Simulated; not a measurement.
# Cost against accuracy in the optics of Ba2PF (model structure), part 2 of 2

Settings are changed, step by step, from a base run on Ba2PF (model structure). The cell was made here by substitution or stacking, whether or not such a phase is known. It was built so: All N replaced by P in the R-3m structure of Ba2NF. The cell given below was relaxed beforehand with the program.

DFT, PBE, plane-wave PAW, default files, scalar-relativistic, independent-particle optical response without local fields.

So far, electronic dielectric constant ε∞, mean over x, y and z (by symmetry where fewer were run): step 2 (spectrum) 7.08.

## Step 6: Line width, 0.5 eV

The broadening is typed; it stands in for lifetimes and for the finite mesh, and it sets peak heights.

This step: DFT, PBE, plane-wave PAW, default files, scalar-relativistic, independent-particle optical response without local fields.

input.yaml

```yaml
crystal:
  lattice:
    - [2.2549562619, 1.3018996048, 6.7984488785]
    - [-2.2549562619, 1.3018996048, 6.7984488785]
    - [0.0, -2.6037992097, 6.7984488785]
  atoms:
    - { symbol: Ba, position: [0.2518833611, 0.2518833611, 0.2518833611] }
    - { symbol: Ba, position: [0.7481166389, 0.7481166389, 0.7481166389] }
    - { symbol: P, position: [0.5, 0.5, 0.5] }
    - { symbol: F, position: [0.0, 0.0, 0.0] }
kpoints:
  mp_grid: { grid: [6, 6, 6] }
scf:
  occupations: { method: fixed }
hamiltonian:
  xc: pbe
  pseudopotentials: { kind: paw }
output:
  optics:
    e_range: [0, 40]
    de: 0.05
    sigma: 0.5
    nscf_kmesh: { grid: [8, 8, 8] }
    bands: auto
```

Command:

```
$ dft run input.yaml --threads 2 --pin off --max-ram 5120MiB --backend cpu --events-out ev --progress --plain --runs-dir out
```

Numbers of over 12 decimals in the logs are rounded to 6 here.

Log:

```text
[...]
Crystal: 4 atoms, lattice volume = 119.750 Å³
Basis set: ecut = 420 eV, 2345 PW (Γ), FFT grids on a1−a3, a2−a3, a3
Bands: 20, of which v1, the nominal top of the filled ones, is band 16 counted from 1 (15 counted from 0)
[...]
k-points: 32 of 216
[...]
SCF 1 converged in 11 iterations: F = -13468.427653 eV  dr2 = 1.81e-12
[...]
SCF converged after 11 iterations
Free energy (F): -13468.427653 eV
[...]
Fermi energy:    6.868842 eV
[...]
(head of the table of spectra)
# eps_inf(xx yy zz) = 7.117000 7.117000 7.257242
# eps_inf_bands = all
# eps_inf_summed_bands(xx yy zz) = 7.099239 7.099239 7.239431
# eps_inf_completed(xx yy zz) = 7.117000 7.117000 7.257242
# k_sum = mesh_cells
# eps2_relative_error = 0.0006
# eps_inf_relative_error = 0.0037
# f_sum_n_eff(xx yy zz) = 27.237015 27.237015 27.253882 of n_electrons = 32.000000
# f_sum_n_eff_momentum_only(xx yy zz) = 25.059355 25.059355 25.005669
# n_bands = 87
# n_bands_set_by = photon_energy
# valid_up_to_ev = 28.113381
# evaluated_top_ev = 61.450000
# all_electron_strengths = true
# band_completion = completed
# lanczos_steps = 8
# wanted_up_to_ev = 25.600000
# change_inside_cells = 0.0002 (estimated)
```

It took 1.7 min on 2 threads of Arm Neoverse V2, shared host; peak memory 1.9 GiB; 3.4 min of CPU time.

This step gave:

```
electronic dielectric constant ε∞, mean over x, y and z (by symmetry where fewer were run)                                                          : 7.164
absorption onset, first axis (α over 10⁴ cm⁻¹, or the direct gap if that lies higher)                                                               : 1.181 eV
main peak of Im epsilon, first axis                                                                                                                 : 4.995 eV
centre of weight of the strongest loss peak in the window                                                                                           : 22.98 eV
photocurrent from vertical transitions in a film 500 nm thick on a perfect mirror (two passes), AM1.5G, no front reflection, all carriers collected : 40.71 mA/cm²
least direct gap on the mesh                                                                                                                        : 1.181 eV
bands summed                                                                                                                                        : 87
spectra valid up to                                                                                                                                 : 28.11 eV
program's estimate of the k-sum error in Im epsilon                                                                                                 : 0.06 %
electrons in the f-sum                                                                                                                              : 27.24
```

The Im ε, E ∥ x or y has structure finer than the step of the table below, so its rows give means over 2 eV, whole bins alone (the curve runs from 0 to 26.1 eV). Peaks (eV: height): base run 2.5: 4.85, 5.1: 5.83, 16.6: 2.62; line width, 0.5 eV 5.0: 5.62, 16.7: 2.36.

The runs together, line E ∥ x or y. Table of Im ε, E ∥ x or y by photon energy; means over each step:

```
photon energy (eV)  base run  line width, 0.5 eV
                 2      3.42                3.36
                 4      5.18                5.16
                 6      5.10                5.02
                 8      1.85                1.92
                10     0.995               0.994
                12     0.822               0.827
                14      1.25                1.25
                16      2.06                2.03
                18      2.04                2.05
                20      1.22                1.23
                22     0.427               0.443
                24     0.291               0.289
```

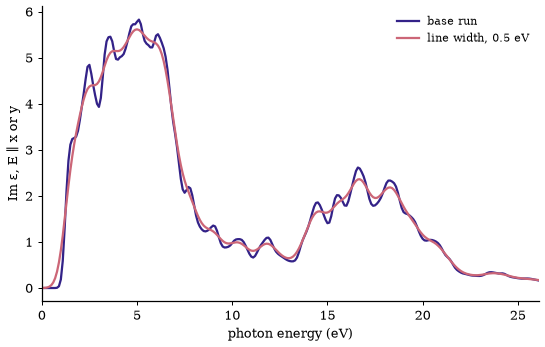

Im ε, E ∥ x or y against photon energy.

ε∞ goes from 7.08 to 7.16, the least direct gap stays at 1.18 eV, the onset stays at 1.18 eV and the main peak goes from 5.08 to 4.99 eV, at about the same cost.

## Step 7: Runs side by side

Missteps, static runs and runs along another axis are left out of this table.

Times are for 2 threads of Arm Neoverse V2, shared host. The series side by side:

```
no.                    run  electronic dielectric constant ε∞, mean over x, y and z (by symmetry where fewer were run)  absorption onset, first axis (α over 10⁴ cm⁻¹, or the direct gap if that lies higher) (eV)  main peak of Im epsilon, first axis (eV)     time  memory (GiB)
  1               spectrum                                                                                       7.076                                                                                       1.181                                     5.082     95 s           1.9
  2  norm-conserving files                                                                                       7.092                                                                                       1.182                                     5.084  5.7 min           3.1
  3      functional revpbe                                                                                       6.758                                                                                       1.265                                     5.186    100 s           1.9
  4     line width, 0.5 eV                                                                                       7.164                                                                                       1.181                                     4.995  1.7 min           1.9
```

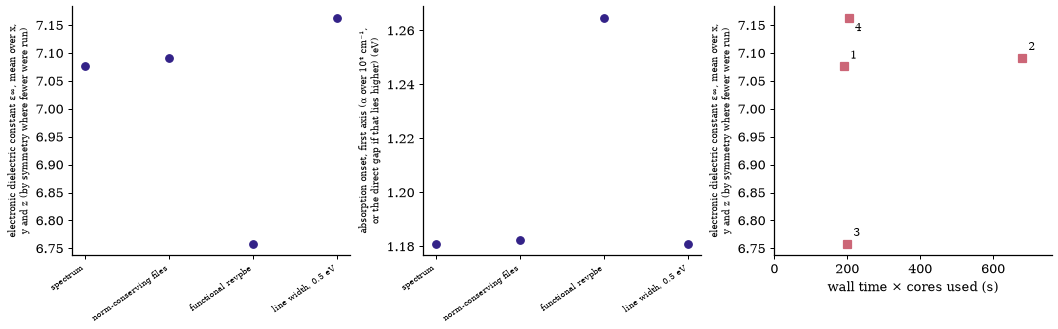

The series as plots; the last panel sets the first result against cost, with the runs numbered as in the table.

## Step 8: Summary of results

```
electronic dielectric constant ε∞, mean over x, y and z (by symmetry where fewer were run) (independent particles)                                  : 7.08
absorption onset, first axis (α over 10⁴ cm⁻¹, or the direct gap if that lies higher)                                                               : 1.18 eV
main peak of Im epsilon, first axis                                                                                                                 : 5.08 eV
centre of weight of the strongest loss peak in the window, first axis                                                                               : 22.9 eV
photocurrent from vertical transitions in a film 500 nm thick on a perfect mirror (two passes), AM1.5G, no front reflection, all carriers collected : 40.7 mA/cm²
```

ε∞, missteps apart, moves most in “functional revpbe” (-4 %) and “line width, 0.5 eV” (+1 %). It changes by under 1 % in “norm-conserving files”. Lines 0.2 eV wide carry a tail of absorption under the direct gap, past the threshold already at 1.09 eV. Across the runs of step 7 the electronic dielectric constant ε∞, mean over x, y and z (by symmetry where fewer were run) runs from 6.76 (functional revpbe) to 7.16 (line width, 0.5 eV), while the wall time spans a factor of 3.6. Excitons and phonon-assisted transitions are missing, and so are local fields; PBE gaps are as a rule too small, which pulls the onset down and ε∞ up. In the base run ε includes the program's bounded estimate of what the bands above those summed add. Spin-orbit coupling is left out although heavy atoms are present.

[Logs are printed without paths, hosts, clocks, repeated set-up lines and the standing remarks that a program may print on its own settings, such as how far it seeks lower states.]

[Hosts, paths, dates, database ids (printed as entryN), source tags and the programs' standing remarks are cut or masked in the printed files.]
